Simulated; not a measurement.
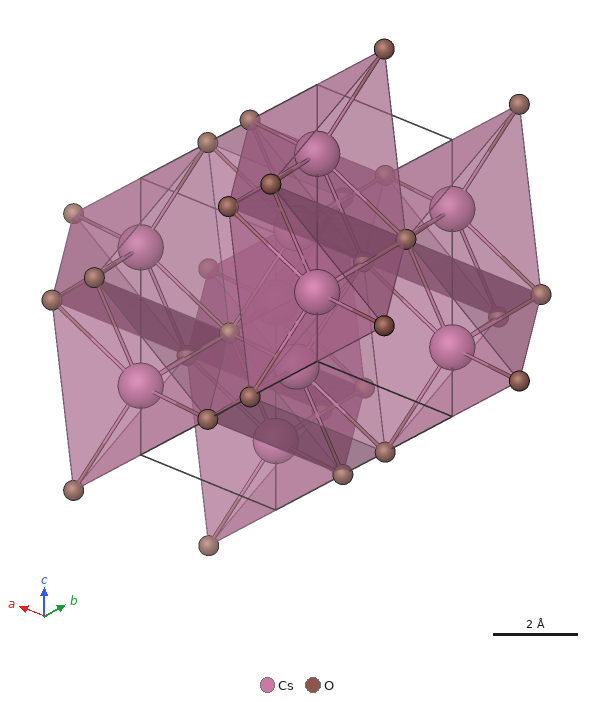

The input geometry (polyhedral view of the cell 2 times as large as that of the calculation, set on its symmetry axes, seen at an oblique angle; polyhedra are completed across the faces of the cell).

## CsO: geometry relaxation (part 1 of 2)

CsO (4 atoms in the cell), computed with DFT, PBEsol, PAW with the program's default frozen-core files, scalar-relativistic, no spin polarisation.

The structure derives from an entry of the Crystallography Open Database. It belongs to a series of runs on one base structure; here: reactant 1 relaxed, PAW files.

### The input
```yaml
crystal:
  lattice:
    - [-2.161, 3.215, 3.7585]
    - [2.161, -3.215, 3.7585]
    - [2.161, 3.215, -3.7585]
  atoms:
    - { symbol: Cs, position: [0.75, 0.75, 0.0] }
    - { symbol: Cs, position: [0.25, 0.25, 0.0] }
    - { symbol: O, position: [0.62, 0.0, 0.62] }
    - { symbol: O, position: [0.38, 0.0, 0.38] }
kpoints:
  mp_grid: { grid: [7, 7, 7] }
scf:
  occupations: { method: fermi_dirac, width: 0.02 }
hamiltonian:
  xc: pbesol
  pseudopotentials: { kind: paw }
output:
  forces: true
  stress: true
  eigenvalues: true
relax:
  f_tol: 0.005
  max_steps: 50
  cell: {}
```

Run on 2 threads of Intel Xeon @ 2.50GHz (Skylake/Cascade Lake), 64 GiB of memory available, shared host.

Launched with:
```bash
dft run input.yaml --threads 2 --pin off --max-ram 5120MiB --backend cpu --events-out ev --progress --plain --runs-dir out
```

### Output
```
Engine: dft, x86_64-unknown-linux-gnu
Pseudopotentials: kind: paw
Pseudopotential: Cs, paw, valence charge 9, recommended cutoff 420 eV (normal), Cs.paw
Pseudopotential: O, paw, valence charge 6, recommended cutoff 420 eV (normal), O.paw
Functional definition: PBEsol
  exchange = pbesol_x
  correlation = pbesol_c
Crystal: 4 atoms, lattice volume = 104.450 Å³
Basis set: ecut = 420 eV, 2017 PW (Γ), exchange–correlation on 80×80×80 points (8 copies of the dense FFT grid, shifted against one another)
Bands: 19, of which v1, the nominal top of the filled ones, is band 15 counted from 1 (14 counted from 0)
Symmetry: 8 space group operations
Space group: Immm (ITA 71), of the structure as read, at distance tolerance 4.7e-5 Å
k-points: 64 of 343
Non-local potential: Cs, projectors of the file, l = 0: 3, l = 1: 2, l = 2: 2, l = 3: 2
Non-local potential: O, projectors of the file, l = 0: 2, l = 1: 2, l = 2: 1
PAW form: soft (Blöchl's): semilocal exchange-correlation on the pseudo side does not see the compensation charge
PAW frozen core: Cs, regenerated for the run's functional, and the local potential with it (the file was generated under x = pbe(κ = 0.804, μ = 0.2195149727645171), c = pbe(β = 0.06672455060314922))
PAW frozen core: O, regenerated for the run's functional, and the local potential with it (the file was generated under x = pbe(κ = 0.804, μ = 0.2195149727645171), c = pbe(β = 0.06672455060314922))
PAW one-centre angular grid: Cs, 194 points (default); XC on 64 Gauss nodes
PAW one-centre angular grid: O, 110 points (default); XC on 64 Gauss nodes
Initial density: superposition of atomic densities (neutral atoms: chi_scale 0, normalization atom), corrected by the library's trained network
Initial wavefunctions: pseudopotential atomic-orbital guess
Functional: x = pbesol(κ = 0.804, μ = 0.12345679012345678), c = pbesol(β = 0.046)
SCF iter   1: F=—  HF=-12292.534804 eV  |F-HF|=—  |Δ(HF+E_count)|=         —  Δρ=1.19e-2  dr2=1.46e-1  ethr=1.77e-3  ⟨swp⟩=6.6  Hψ=7108  notcnv=0
preconditioner: auto → none  [insulator: Δε(μ)=1.494 eV  Ē_g=10.076 eV  σ=0.020 eV  W_gap=1.00  n_scr=16 (ndim 8)  ℏωp=17.8 eV  f_vac=0.085  D(μ)=0.00/eV (n_scr^D=0)  ε∞_Penn≈4.1]
SCF iter   2: F=—  HF=-12292.528610 eV  |F-HF|=—  |Δ(HF+E_count)|=   6.19e-3  Δρ=1.01e-2  dr2=1.07e-1  ethr=4.87e-4  ⟨swp⟩=2.9  Hψ=2944  notcnv=0
SCF iter   3: F=—  HF=-12292.502212 eV  |F-HF|=—  |Δ(HF+E_count)|=   2.64e-2  Δρ=9.93e-4  dr2=6.77e-4  ethr=3.57e-4  ⟨swp⟩=2.2  Hψ=1801  notcnv=0
SCF iter   4: F=—  HF=-12292.502677 eV  |F-HF|=—  |Δ(HF+E_count)|=   4.65e-4  Δρ=2.34e-4  dr2=3.54e-5  ethr=2.26e-6  ⟨swp⟩=2.0  Hψ=2922  notcnv=0
SCF iter   5: F=—  HF=-12292.502706 eV  |F-HF|=—  |Δ(HF+E_count)|=   2.90e-5  Δρ=5.93e-5  dr2=1.54e-6  ethr=1.18e-7  ⟨swp⟩=2.0  Hψ=1917  notcnv=0
SCF iter   6: F=-12292.502709 eV  HF=-12292.502709 eV  |F-HF|=4.45e-8  |Δ(HF+E_count)|=   2.85e-6  Δρ=8.95e-6  dr2=4.46e-8  ethr=3.33e-10  ⟨swp⟩=6.1  Hψ=5995  notcnv=0
SCF 1 converged in 6 iterations: F = -12292.502709 eV  dr2 = 4.46e-8
  greatest PAW one-centre occupation: 0.926 electrons in one spin orbital (limit 2), on the Cs atom at site 1 (counted from 0), in its partial waves of l = 0
relax step   1: F+E_penalty+E_count = -12292.50270919 eV  Δ(F+E_penalty+E_count) = +0.000e0 eV  max|allowed force component| = 1.026e0 eV/Å  Δτ_max = 0.0000 Å  P = -1.817 GPa  Ω = 104.450 Å³  (6 SCF iters, dr2 threshold 1.00e-7 eV, accepted)
Crystal: 4 atoms, lattice volume = 100.258 Å³
Basis set: ecut = 420 eV, 1957 PW (Γ), exchange–correlation on 80×80×80 points (8 copies of the dense FFT grid, shifted against one another)
Initial density: handed on by an earlier stage of this run
Initial wavefunctions: those handed on with the density
iter 1 solved again at ethr=2.06e-4 eV; its pass at ethr=3.10e-3 eV (dr2=6.19e-2 eV) is discarded
SCF iter   1: F=—  HF=-12292.528745 eV  |F-HF|=—  |Δ(HF+E_count)|=         —  Δρ=5.58e-3  dr2=6.54e-2  ethr=2.06e-4  ⟨swp⟩=1.2  Hψ=7811  notcnv=0
preconditioner: auto → none  [insulator: Δε(μ)=1.912 eV  Ē_g=10.337 eV  σ=0.020 eV  W_gap=1.00  n_scr=16 (ndim 8)  ℏωp=18.2 eV  f_vac=0.083  D(μ)=0.00/eV (n_scr^D=0)  ε∞_Penn≈4.1]
SCF iter   2: F=—  HF=-12292.505734 eV  |F-HF|=—  |Δ(HF+E_count)|=   2.30e-2  Δρ=1.91e-3  dr2=3.48e-3  ethr=2.06e-4  ⟨swp⟩=2.9  Hψ=2268  notcnv=0
SCF iter   3: F=—  HF=-12292.505011 eV  |F-HF|=—  |Δ(HF+E_count)|=   7.23e-4  Δρ=1.27e-3  dr2=1.29e-3  ethr=1.16e-5  ⟨swp⟩=2.5  Hψ=2289  notcnv=0
SCF iter   4: F=—  HF=-12292.504826 eV  |F-HF|=—  |Δ(HF+E_count)|=   1.84e-4  Δρ=6.04e-4  dr2=3.65e-4  ethr=4.29e-6  ⟨swp⟩=2.0  Hψ=2280  notcnv=0
SCF iter   5: F=—  HF=-12292.504755 eV  |F-HF|=—  |Δ(HF+E_count)|=   7.15e-5  Δρ=1.36e-4  dr2=1.44e-5  ethr=1.22e-6  ⟨swp⟩=2.0  Hψ=1501  notcnv=0
SCF iter   6: F=-12292.504756 eV  HF=-12292.504756 eV  |F-HF|=2.50e-7  |Δ(HF+E_count)|=   1.17e-6  Δρ=2.44e-5  dr2=3.14e-7  ethr=1.33e-9  ⟨swp⟩=4.9  Hψ=6437  notcnv=0
SCF 2 converged in 6 iterations: F = -12292.504756 eV  dr2 = 3.14e-7
relax step   2: F+E_penalty+E_count = -12292.50475646 eV  Δ(F+E_penalty+E_count) = -2.047e-3 eV  max|allowed force component| = 6.729e-1 eV/Å  Δτ_max = 0.1290 Å  P = +0.766 GPa  Ω = 100.258 Å³  energy of the carried Pulay correction = +7.182e-3 eV  (6 SCF iters, dr2 threshold 4.00e-7 eV, rejected (line search))
Crystal: 4 atoms, lattice volume = 101.678 Å³
Basis set: ecut = 420 eV, 1997 PW (Γ), exchange–correlation on 80×80×80 points (8 copies of the dense FFT grid, shifted against one another)
iter 1 solved again at ethr=2.23e-4 eV; its pass at ethr=3.10e-3 eV (dr2=6.69e-2 eV) is discarded
SCF iter   1: F=—  HF=-12292.581440 eV  |F-HF|=—  |Δ(HF+E_count)|=         —  Δρ=8.05e-3  dr2=6.85e-2  ethr=2.23e-4  ⟨swp⟩=1.5  Hψ=7723  notcnv=0
preconditioner: auto → none  [insulator: Δε(μ)=1.696 eV  Ē_g=10.299 eV  σ=0.020 eV  W_gap=1.00  n_scr=16 (ndim 8)  ℏωp=18.0 eV  f_vac=0.085  D(μ)=0.00/eV (n_scr^D=0)  ε∞_Penn≈4.1]
SCF iter   2: F=—  HF=-12292.559193 eV  |F-HF|=—  |Δ(HF+E_count)|=   2.22e-2  Δρ=3.98e-3  dr2=4.30e-3  ethr=2.23e-4  ⟨swp⟩=2.8  Hψ=2310  notcnv=0
SCF iter   3: F=—  HF=-12292.558790 eV  |F-HF|=—  |Δ(HF+E_count)|=   4.03e-4  Δρ=2.01e-3  dr2=1.92e-3  ethr=1.43e-5  ⟨swp⟩=2.4  Hψ=2335  notcnv=0
SCF iter   4: F=—  HF=-12292.558549 eV  |F-HF|=—  |Δ(HF+E_count)|=   2.41e-4  Δρ=1.10e-3  dr2=3.89e-4  ethr=6.41e-6  ⟨swp⟩=2.0  Hψ=2197  notcnv=0
SCF iter   5: F=—  HF=-12292.558514 eV  |F-HF|=—  |Δ(HF+E_count)|=   3.53e-5  Δρ=3.14e-4  dr2=2.57e-5  ethr=1.30e-6  ⟨swp⟩=2.0  Hψ=1591  notcnv=0
SCF iter   6: F=—  HF=-12292.558515 eV  |F-HF|=—  |Δ(HF+E_count)|=   1.22e-6  Δρ=4.33e-5  dr2=3.70e-7  ethr=8.58e-8  ⟨swp⟩=2.0  Hψ=1734  notcnv=0
SCF iter   7: F=—  HF=-12292.558515 eV  |F-HF|=—  |Δ(HF+E_count)|=   5.07e-8  Δρ=3.65e-6  dr2=3.20e-9  ethr=1.23e-9  ⟨swp⟩=2.1  Hψ=1900  notcnv=0
SCF iter   8: F=—  HF=-12292.558515 eV  |F-HF|=—  |Δ(HF+E_count)|=   2.74e-9  Δρ=4.39e-7  dr2=1.40e-10  ethr=1.07e-11  ⟨swp⟩=2.0  Hψ=2078  notcnv=0
SCF iter   9: F=-12292.558515 eV  HF=-12292.558515 eV  |F-HF|=0.00e0  |Δ(HF+E_count)|=  1.09e-11  Δρ=6.62e-8  dr2=3.20e-12  ethr=1.00e-12  ⟨swp⟩=4.3  Hψ=4373  notcnv=0
SCF 3 converged in 9 iterations: F = -12292.558515 eV  dr2 = 3.20e-12
relax step   3: F+E_penalty+E_count = -12292.55851524 eV  Δ(F+E_penalty+E_count) = -5.581e-2 eV  max|allowed force component| = 4.864e-2 eV/Å  Δτ_max = 0.0346 Å  P = -0.093 GPa  Ω = 101.678 Å³  energy of the carried Pulay correction = +4.718e-3 eV  (9 SCF iters, accepted)
Crystal: 4 atoms, lattice volume = 101.360 Å³
Basis set: ecut = 420 eV, 1985 PW (Γ), exchange–correlation on 80×80×80 points (8 copies of the dense FFT grid, shifted against one another)
iter 1 solved again at ethr=4.24e-7 eV; its pass at ethr=3.10e-3 eV (dr2=1.27e-4 eV) is discarded
SCF iter   1: F=—  HF=-12292.559587 eV  |F-HF|=—  |Δ(HF+E_count)|=         —  Δρ=4.41e-4  dr2=1.68e-4  ethr=4.24e-7  ⟨swp⟩=2.0  Hψ=7427  notcnv=0
preconditioner: auto → none  [insulator: Δε(μ)=1.743 eV  Ē_g=10.329 eV  σ=0.020 eV  W_gap=1.00  n_scr=16 (ndim 8)  ℏωp=18.1 eV  f_vac=0.081  D(μ)=0.00/eV (n_scr^D=0)  ε∞_Penn≈4.1]
SCF iter   2: F=—  HF=-12292.559569 eV  |F-HF|=—  |Δ(HF+E_count)|=   1.87e-5  Δρ=3.36e-4  dr2=1.06e-4  ethr=4.24e-7  ⟨swp⟩=2.0  Hψ=2076  notcnv=0
SCF iter   3: F=—  HF=-12292.559547 eV  |F-HF|=—  |Δ(HF+E_count)|=   2.14e-5  Δρ=1.06e-4  dr2=6.18e-6  ethr=3.54e-7  ⟨swp⟩=2.0  Hψ=1578  notcnv=0
SCF iter   4: F=—  HF=-12292.559548 eV  |F-HF|=—  |Δ(HF+E_count)|=   8.79e-7  Δρ=2.99e-5  dr2=3.39e-7  ethr=2.06e-8  ⟨swp⟩=2.1  Hψ=1994  notcnv=0
SCF iter   5: F=-12292.559549 eV  HF=-12292.559549 eV  |F-HF|=1.09e-8  |Δ(HF+E_count)|=   3.14e-7  Δρ=3.40e-6  dr2=8.61e-9  ethr=5.78e-10  ⟨swp⟩=5.7  Hψ=5765  notcnv=0
SCF 4 converged in 5 iterations: F = -12292.559549 eV  dr2 = 8.61e-9
relax step   4: F+E_penalty+E_count = -12292.55954857 eV  Δ(F+E_penalty+E_count) = -1.033e-3 eV  max|allowed force component| = 3.616e-3 eV/Å  Δτ_max = 0.0010 Å  P = +0.008 GPa  Ω = 101.360 Å³  energy of the carried Pulay correction = +5.266e-3 eV  (5 SCF iters, dr2 threshold 1.73e-7 eV, accepted)
Crystal: 4 atoms, lattice volume = 101.474 Å³
iter 1 solved again at ethr=2.74e-7 eV; its pass at ethr=3.10e-3 eV (dr2=8.23e-5 eV) is discarded
SCF iter   1: F=—  HF=-12292.559404 eV  |F-HF|=—  |Δ(HF+E_count)|=         —  Δρ=5.65e-4  dr2=8.44e-5  ethr=2.74e-7  ⟨swp⟩=2.0  Hψ=7304  notcnv=0
preconditioner: auto → none  [insulator: Δε(μ)=1.759 eV  Ē_g=10.329 eV  σ=0.020 eV  W_gap=1.00  n_scr=16 (ndim 8)  ℏωp=18.1 eV  f_vac=0.081  D(μ)=0.00/eV (n_scr^D=0)  ε∞_Penn≈4.1]
SCF iter   2: F=—  HF=-12292.559390 eV  |F-HF|=—  |Δ(HF+E_count)|=   1.38e-5  Δρ=2.52e-4  dr2=1.87e-5  ethr=2.74e-7  ⟨swp⟩=2.0  Hψ=1984  notcnv=0
SCF iter   3: F=—  HF=-12292.559391 eV  |F-HF|=—  |Δ(HF+E_count)|=   1.28e-6  Δρ=1.49e-4  dr2=1.19e-5  ethr=6.23e-8  ⟨swp⟩=2.0  Hψ=2048  notcnv=0
SCF iter   4: F=—  HF=-12292.559390 eV  |F-HF|=—  |Δ(HF+E_count)|=   1.72e-6  Δρ=4.25e-5  dr2=3.74e-7  ethr=3.95e-8  ⟨swp⟩=2.0  Hψ=1550  notcnv=0
SCF iter   5: F=—  HF=-12292.559390 eV  |F-HF|=—  |Δ(HF+E_count)|=   6.97e-7  Δρ=3.62e-6  dr2=5.16e-9  ethr=2.89e-11  ⟨swp⟩=4.0  Hψ=5297  notcnv=0
SCF iter   6: F=-12292.559390 eV  HF=-12292.559390 eV  |F-HF|=1.49e-10  |Δ(HF+E_count)|=   1.60e-9  Δρ=9.88e-7  dr2=3.94e-10  ethr=1.72e-11  ⟨swp⟩=2.3  Hψ=4352  notcnv=0
SCF 5 converged in 6 iterations: F = -12292.559390 eV  dr2 = 3.94e-10
relax step   5: F+E_penalty+E_count = -12292.55939033 eV  Δ(F+E_penalty+E_count) = +1.582e-4 eV  max|allowed force component| = 1.826e-3 eV/Å  Δτ_max = 0.0017 Å  P = -0.009 GPa  Ω = 101.474 Å³  energy of the carried Pulay correction = +5.070e-3 eV  (6 SCF iters, dr2 threshold 8.67e-9 eV, accepted)
Basis set: ecut = 420 eV, 1985 PW (Γ), exchange–correlation on 72×72×72 points (8 copies of the dense FFT grid, shifted against one another)
Initial wavefunctions: pseudopotential atomic-orbital guess (no wavefunctions were taken with the density)
iter 1 solved again at ethr=2.38e-7 eV; its pass at ethr=3.10e-3 eV (dr2=7.15e-5 eV) is discarded
SCF iter   1: F=—  HF=-12292.554939 eV  |F-HF|=—  |Δ(HF+E_count)|=         —  Δρ=1.57e-4  dr2=3.80e-6  ethr=2.38e-7  ⟨swp⟩=3.0  Hψ=10807  notcnv=0
preconditioner: auto → none  [insulator: Δε(μ)=1.757 eV  Ē_g=10.329 eV  σ=0.020 eV  W_gap=1.00  n_scr=16 (ndim 8)  ℏωp=18.1 eV  f_vac=0.081  D(μ)=0.00/eV (n_scr^D=0)  ε∞_Penn≈4.1]
SCF iter   2: F=—  HF=-12292.554943 eV  |F-HF|=—  |Δ(HF+E_count)|=   4.12e-6  Δρ=7.71e-5  dr2=2.18e-6  ethr=1.27e-8  ⟨swp⟩=2.0  Hψ=2048  notcnv=0
SCF iter   3: F=—  HF=-12292.554944 eV  |F-HF|=—  |Δ(HF+E_count)|=   1.17e-6  Δρ=4.72e-5  dr2=1.11e-6  ethr=7.28e-9  ⟨swp⟩=2.1  Hψ=1950  notcnv=0
SCF iter   4: F=—  HF=-12292.554944 eV  |F-HF|=—  |Δ(HF+E_count)|=   1.33e-7  Δρ=5.32e-6  dr2=7.60e-9  ethr=3.71e-9  ⟨swp⟩=2.0  Hψ=2014  notcnv=0
SCF iter   5: F=—  HF=-12292.554944 eV  |F-HF|=—  |Δ(HF+E_count)|=   9.52e-9  Δρ=1.13e-6  dr2=4.01e-10  ethr=2.53e-11  ⟨swp⟩=2.5  Hψ=2102  notcnv=0
SCF iter   6: F=-12292.554944 eV  HF=-12292.554944 eV  |F-HF|=1.46e-11  |Δ(HF+E_count)|=  4.44e-10  Δρ=1.56e-7  dr2=9.83e-12  ethr=1.00e-12  ⟨swp⟩=3.0  Hψ=5105  notcnv=0
SCF 6 converged in 6 iterations: F = -12292.554944 eV  dr2 = 9.83e-12
relax step   6: F+E_penalty+E_count = -12292.55494415 eV  Δ(F+E_penalty+E_count) = +4.446e-3 eV  max|allowed force component| = 9.121e-4 eV/Å  Δτ_max = 0.0000 Å  P = -0.090 GPa  Ω = 101.474 Å³  stress off target by 1.54e-1 GPa  SCF on the basis re-selected at this cell (its energy is not comparable with the rows above)  (6 SCF iters)
basis re-selected at this cell: Δ(F+E_penalty+E_count) = +4.446e-3 eV, ΔP = -0.081 GPa vs the last step (what re-selecting the basis moved, of the pressure what is left beyond the Pulay correction that the steps carried, after the strain that the cell walked since its last selection, with what the two solves' SCF thresholds leave and, on support functions, any second-order correction that the steps lacked; it is no measure of the basis error at this ecutwfc). The dense FFT grid was sized anew with the basis: this SCF ran on 36×36×36 points, the steps before it on 40×40×40, so part of this shift can come from that change (see relax.cell in the input reference). This SCF's stress stands 1.54e-1 GPa from its target on what of the cell is left free (relax.cell.stress_tol is 5.00e-2 GPa) and its largest allowed force component is 9.12e-4 eV/Å (relax.f_tol is 5.00e-3 eV/Å): not within both, so this SCF does not close the relaxation
Crystal: 4 atoms, lattice volume = 101.127 Å³
iter 1 solved again at ethr=7.78e-7 eV; its pass at ethr=3.10e-3 eV (dr2=2.33e-4 eV) is discarded
```

Cost: the run behind this (4 atoms in its input) needed 36 s on 2 threads of Intel Xeon Platinum 8259CL (Skylake/Cascade Lake). The machine was shared, and the program was a development build.
